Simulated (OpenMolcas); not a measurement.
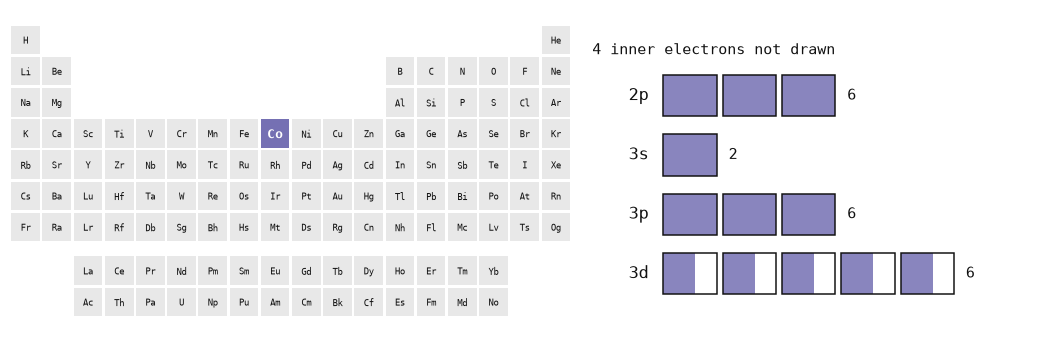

Left, the place of cobalt in the periodic table; right, the outer shells of the leading configuration of the lowest level: a box for each of the 2l + 1 orbitals, shaded by the share of the shell that is filled, with the electron count at the right.

## Multiconfigurational calculation for Co³⁺ (part 1 of 2)

Co³⁺, among 5 point charges of −1 e at 1.82 Å, trigonal bipyramid (D3h), axial distortion 1.04, whose field is part of the energies. Computed at this level: state-averaged CASSCF, active space 6 electrons in the shell 3d, basis ANO-RCC-VDZP, DKH2 scalar Hamiltonian, spin-orbit coupling by RASSI with atomic mean-field integrals (OpenMolcas).

Input:
```
&GATEWAY
Coord
1

Co 0.0 0.0 0.0
Basis=ANO-RCC-VDZP
Group=NoSym
NoMove
AngMom=0.0 0.0 0.0
AMFI
XField
5 Angstrom 0
1.820000 0.000000 0.000000 -1.000000
-0.910000 1.576166 0.000000 -1.000000
-0.910000 -1.576166 0.000000 -1.000000
0.000000 0.000000 1.892800 -1.000000
0.000000 0.000000 -1.892800 -1.000000
&SEWARD
&RASSCF
FileOrb=start.orb
Symmetry=1
Spin=5
nActEl=6 0 0
Inactive=9
Ras2=5
CIRoot=5 5 1
SDav=5
CIMx=300
Iter=120 100
PrWF=0.3
OrbListing=Nothing
MaxOrb=0
>>> COPY $Project.JobIph JOB001
&RASSCF
FileOrb=start.orb
Symmetry=1
Spin=3
nActEl=6 0 0
Inactive=9
Ras2=5
CIRoot=45 45 1
SDav=45
CIMx=300
Iter=120 100
PrWF=0.3
OrbListing=Nothing
MaxOrb=0
>>> COPY $Project.JobIph JOB002
&RASSCF
FileOrb=start.orb
Symmetry=1
Spin=1
nActEl=6 0 0
Inactive=9
Ras2=5
CIRoot=50 50 1
SDav=50
CIMx=300
Iter=120 100
PrWF=0.3
OrbListing=Nothing
MaxOrb=0
>>> COPY $Project.JobIph JOB003
&RASSI
NrOfJobIphs=3 5 45 50
1 2 3 4 5
1 2 3 4 5 6 7 8 9 10 11 12 13 14 15 16 17 18 19 20 21 22 23 24 25 26 27
28 29 30 31 32 33 34 35 36 37 38 39 40 41 42 43 44 45
1 2 3 4 5 6 7 8 9 10 11 12 13 14 15 16 17 18 19 20 21 22 23 24 25 26 27
28 29 30 31 32 33 34 35 36 37 38 39 40 41 42 43 44 45 46 47 48 49 50
IphNames
JOB001
JOB002
JOB003
EJob
SpinOrbit
DIPRint=1.0
SOCoupling=1000.0
Subsets=2
Property=9
'ANGMOM' 1 'ANGMOM' 2 'ANGMOM' 3 'MLTPL  1' 1 'MLTPL  1' 2 'MLTPL  1' 3
'AMFI' 1 'AMFI' 2 'AMFI' 3
SOProperty=3
'ANGMOM' 1 'ANGMOM' 2 'ANGMOM' 3
```

The file start.orb holds starting orbitals from an earlier step. A driver script formed the levels outside the program, from RASSI's spin-orbit matrix and the active-space energies, averaged over the components of each term or state.

Hardware: 1 CPU thread, shared host.

Output (extracts):
```
--- SEWARD ---
Basis set label: CO.ANO-RCC...5S4P2D1F.

      Electronic valence basis set:
      ------------------
      Associated Effective Charge  27.000000 au
      Associated Actual Charge     27.000000 au
      Nuclear Model: Point charge

      Shell  nPrim  nBasis  Cartesian Spherical Contaminant
         s      21       5        X
         p      15       4        X
         d      10       2                 X
         f       6       1                 X
                  Relativistic Douglas-Kroll-Hess integrals:
                    - DKH order of Hamiltonian: 2
                    - DKH order of Properties : 0
                  Atomic mean-field integrals
--- RASSCF ---
Wave function specifications:
      -----------------------------

      Number of closed shell electrons          18
      Number of electrons in active shells       6
      Max number of holes in RAS1 space          0
      Max nr of electrons in RAS3 space          0
      Number of inactive orbitals                9
      Number of active orbitals                  5
      Number of secondary orbitals              20
      Spin quantum number                      2.0
      State symmetry                             1
Orbital specifications:
      -----------------------

      Symmetry species                           1
                                                 a
      Frozen orbitals                            0
      Inactive orbitals                          9
      Active orbitals                            5
      RAS1 orbitals                              0
      RAS2 orbitals                              5
      RAS3 orbitals                              0
      Secondary orbitals                        20
      Deleted orbitals                           0
      Number of basis functions                 34
      Number of CSFs                             5
      Number of root(s) required                 5
      Iter CI   SX   CI       RASSCF       Energy    max ROT     max BLB   max BLB  Level Ln srch  Step   QN
          iter iter root      energy       change     param      element    value   shift minimum  type update
 Nr of preliminary CI iterations:   1
      Total energies have been shifted. Add                -1000.00 au
        1   1    6    0  -393.80700801    0.00E+00  -1.74E-01*  12  25 1  4.97E-01*  0.00   0.00    SX    NO
        2   1    7    0  -394.08449057   -2.77E-01* -7.09E-02    7  20 1  3.52E-01*  0.07   0.00    SX    NO
        3   1    6    0  -394.11897383   -3.45E-02*  5.28E-02    9  22 1 -1.57E-01*  0.00   0.00    SX    NO
        4   1    7    0  -394.13126174   -1.23E-02* -3.63E-02    7  20 1  1.17E-01*  0.00   0.00    SX    NO
        5   1    6    0  -394.13597079   -4.71E-03*  1.43E-02    9  22 1 -8.16E-02*  0.00   0.58    LS   YES
        6   1    6    0  -394.14145847   -5.49E-03* -1.33E-03   12  25 1  4.13E-03*  0.00   1.07    QN   YES
        7   1    5    0  -394.14148658   -2.81E-05* -8.68E-05    8  21 1  4.64E-04*  0.00   1.00    QN   YES
        8   1    4    0  -394.14148668   -9.62E-08* -4.55E-05    9  22 1  6.07E-05   0.00   1.07    QN   YES
        9   1    3    0  -394.14148668   -2.53E-09   1.58E-05   12  16 1  1.59E-05   0.00   0.76    QN   YES
      Convergence after  9 iterations
       10   1    3    0  -394.14148668   -3.39E-10   1.58E-05    8  21 1 -1.07E-06   0.00   0.76    QN   YES
      Natural orbitals and occupation numbers for root  1
      sym 1:   1.000000   2.000000   1.000000   1.000000   1.000000
      Natural orbitals and occupation numbers for root  2
      sym 1:   1.000000   2.000000   1.000000   1.000000   1.000000
      Natural orbitals and occupation numbers for root  3
      sym 1:   2.000000   1.000000   1.000000   1.000000   1.000000
::    RASSCF root number  1 Total energy:  -1394.14427410
::    RASSCF root number  2 Total energy:  -1394.14427410
::    RASSCF root number  3 Total energy:  -1394.14318675
::    RASSCF root number  4 Total energy:  -1394.14318675
::    RASSCF root number  5 Total energy:  -1394.13251173
--- RASSCF ---
Wave function specifications:
      -----------------------------

      Number of closed shell electrons          18
      Number of electrons in active shells       6
      Max number of holes in RAS1 space          0
      Max nr of electrons in RAS3 space          0
      Number of inactive orbitals                9
      Number of active orbitals                  5
      Number of secondary orbitals              20
      Spin quantum number                      1.0
      State symmetry                             1
Orbital specifications:
      -----------------------

      Symmetry species                           1
                                                 a
      Frozen orbitals                            0
      Inactive orbitals                          9
      Active orbitals                            5
      RAS1 orbitals                              0
      RAS2 orbitals                              5
      RAS3 orbitals                              0
      Secondary orbitals                        20
      Deleted orbitals                           0
      Number of basis functions                 34
      Number of CSFs                            45
      Number of root(s) required                45
      Iter CI   SX   CI       RASSCF       Energy    max ROT     max BLB   max BLB  Level Ln srch  Step   QN
          iter iter root      energy       change     param      element    value   shift minimum  type update
 Nr of preliminary CI iterations:   1
      Total energies have been shifted. Add                -1000.00 au
        1   1    6    0  -393.96239409    0.00E+00   1.02E-02   12  25 1 -2.17E-02*  0.00   0.00    SX    NO
        2   1    6    0  -393.96293151   -5.37E-04* -5.18E-03    9  22 1 -2.13E-02*  0.00   0.00    SX    NO
        3   1    6    0  -393.96306144   -1.30E-04* -4.08E-03    9  22 1  1.28E-02*  0.00   0.00    SX    NO
        4   1    6    0  -393.96312620   -6.48E-05* -2.95E-03    9  22 1 -9.72E-03*  0.00   0.00    SX    NO
        5   1    6    0  -393.96316137   -3.52E-05* -1.24E-03    9  22 1  7.06E-03*  0.00   0.58    LS   YES
        6   1    4    0  -393.96320150   -4.01E-05*  9.89E-06   12  25 1 -3.29E-05   0.00   1.01    QN   YES
        7   1    3    0  -393.96320150   -1.81E-09  -3.87E-07    7  20 1 -3.06E-06   0.00   1.03    QN   YES
      Convergence after  7 iterations
        8   1    3    0  -393.96320150   -6.59E-12  -3.87E-07    8  21 1 -4.82E-07   0.00   1.03    QN   YES
      Natural orbitals and occupation numbers for root  1
      sym 1:   1.137095   1.681347   0.363116   1.681347   1.137095
      Natural orbitals and occupation numbers for root  2
      sym 1:   1.226769   1.645973   0.731560   1.158611   1.237087
      Natural orbitals and occupation numbers for root  3
      sym 1:   1.224536   1.158611   0.731615   1.645973   1.239265
::    RASSCF root number  1 Total energy:  -1394.03189813
::    RASSCF root number  2 Total energy:  -1394.02925154
::    RASSCF root number  3 Total energy:  -1394.02925154
::    RASSCF root number  4 Total energy:  -1394.02795837
::    RASSCF root number  5 Total energy:  -1394.02795837
::    RASSCF root number  6 Total energy:  -1394.02562678
::    RASSCF root number  7 Total energy:  -1394.02562677
::    RASSCF root number  8 Total energy:  -1394.02506576
::    RASSCF root number  9 Total energy:  -1394.02504716
::    RASSCF root number 10 Total energy:  -1394.02198235
::    RASSCF root number 11 Total energy:  -1394.02198235
::    RASSCF root number 12 Total energy:  -1394.01521585
::    RASSCF root number 13 Total energy:  -1394.01334616
::    RASSCF root number 14 Total energy:  -1394.01334616
::    RASSCF root number 15 Total energy:  -1394.00751757
::    RASSCF root number 16 Total energy:  -1394.00751756
::    RASSCF root number 17 Total energy:  -1394.00660458
::    RASSCF root number 18 Total energy:  -1394.00657623
::    RASSCF root number 19 Total energy:  -1394.00602879
::    RASSCF root number 20 Total energy:  -1394.00602879
::    RASSCF root number 21 Total energy:  -1394.00444913
::    RASSCF root number 22 Total energy:  -1393.99815955
::    RASSCF root number 23 Total energy:  -1393.99812668
::    RASSCF root number 24 Total energy:  -1393.99662885
::    RASSCF root number 25 Total energy:  -1393.99662885
::    RASSCF root number 26 Total energy:  -1393.99159895
::    RASSCF root number 27 Total energy:  -1393.99154734
::    RASSCF root number 28 Total energy:  -1393.99154734
::    RASSCF root number 29 Total energy:  -1393.99149213
::    RASSCF root number 30 Total energy:  -1393.99149213
--- RASSCF ---
Wave function specifications:
      -----------------------------

      Number of closed shell electrons          18
      Number of electrons in active shells       6
      Max number of holes in RAS1 space          0
      Max nr of electrons in RAS3 space          0
      Number of inactive orbitals                9
      Number of active orbitals                  5
      Number of secondary orbitals              20
      Spin quantum number                      0.0
      State symmetry                             1
Orbital specifications:
      -----------------------

      Symmetry species                           1
                                                 a
      Frozen orbitals                            0
      Inactive orbitals                          9
      Active orbitals                            5
      RAS1 orbitals                              0
      RAS2 orbitals                              5
      RAS3 orbitals                              0
      Secondary orbitals                        20
      Deleted orbitals                           0
      Number of basis functions                 34
      Number of CSFs                            50
      Number of root(s) required                50
      Iter CI   SX   CI       RASSCF       Energy    max ROT     max BLB   max BLB  Level Ln srch  Step   QN
          iter iter root      energy       change     param      element    value   shift minimum  type update
 Nr of preliminary CI iterations:   1
      Total energies have been shifted. Add                -1000.00 au
        1   1    6    0  -393.87446201    0.00E+00  -4.92E-03   12  25 1 -1.04E-02*  0.00   0.00    SX    NO
        2   1    6    0  -393.87459560   -1.34E-04* -2.57E-03    9  22 1 -1.07E-02*  0.00   0.00    SX    NO
        3   1    6    0  -393.87462771   -3.21E-05* -2.03E-03    9  22 1  6.40E-03*  0.00   0.00    SX    NO
        4   1    6    0  -393.87464400   -1.63E-05* -1.47E-03    9  22 1 -4.89E-03*  0.00   0.00    SX    NO
        5   1    6    0  -393.87465283   -8.83E-06* -6.20E-04    9  22 1  3.56E-03*  0.00   0.58    LS   YES
        6   1    4    0  -393.87466307   -1.02E-05*  3.37E-06   12  25 1 -9.98E-06   0.00   1.00    QN   YES
        7   1    2    0  -393.87466307   -2.28E-10   2.53E-07    9  22 1 -2.02E-06   0.00   1.09    QN   YES
      Convergence after  7 iterations
        8   1    2    0  -393.87466307   -5.68E-12   2.53E-07    9  22 1 -1.04E-07   0.00   1.09    QN   YES
      Natural orbitals and occupation numbers for root  1
      sym 1:   1.002589   1.888377   0.218633   1.887812   1.002588
      Natural orbitals and occupation numbers for root  2
      sym 1:   1.002588   1.887812   0.218633   1.888377   1.002590
      Natural orbitals and occupation numbers for root  3
      sym 1:   1.182561   1.454713   0.725451   1.454713   1.182561
::    RASSCF root number  1 Total energy:  -1393.97561634
::    RASSCF root number  2 Total energy:  -1393.97561634
::    RASSCF root number  3 Total energy:  -1393.97183989
::    RASSCF root number  4 Total energy:  -1393.97181821
::    RASSCF root number  5 Total energy:  -1393.96995281
::    RASSCF root number  6 Total energy:  -1393.96973004
::    RASSCF root number  7 Total energy:  -1393.96973004
::    RASSCF root number  8 Total energy:  -1393.96826351
::    RASSCF root number  9 Total energy:  -1393.96826350
::    RASSCF root number 10 Total energy:  -1393.96823407
::    RASSCF root number 11 Total energy:  -1393.96823407
::    RASSCF root number 12 Total energy:  -1393.96001896
::    RASSCF root number 13 Total energy:  -1393.96001896
::    RASSCF root number 14 Total energy:  -1393.95927735
::    RASSCF root number 15 Total energy:  -1393.95927726
::    RASSCF root number 16 Total energy:  -1393.95811540
::    RASSCF root number 17 Total energy:  -1393.95748743
::    RASSCF root number 18 Total energy:  -1393.95748743
::    RASSCF root number 19 Total energy:  -1393.95490733
::    RASSCF root number 20 Total energy:  -1393.95490733
::    RASSCF root number 21 Total energy:  -1393.95213707
::    RASSCF root number 22 Total energy:  -1393.95211663
::    RASSCF root number 23 Total energy:  -1393.92688789
::    RASSCF root number 24 Total energy:  -1393.91704851
::    RASSCF root number 25 Total energy:  -1393.91704851
::    RASSCF root number 26 Total energy:  -1393.91001846
::    RASSCF root number 27 Total energy:  -1393.91001846
::    RASSCF root number 28 Total energy:  -1393.90767573
::    RASSCF root number 29 Total energy:  -1393.87773175
::    RASSCF root number 30 Total energy:  -1393.87727097
```

(Continued in part 2.) Outcome of the run: converged.

Run time: the OpenMolcas run behind this needed 27 s of wall time on one thread (processor not recorded).
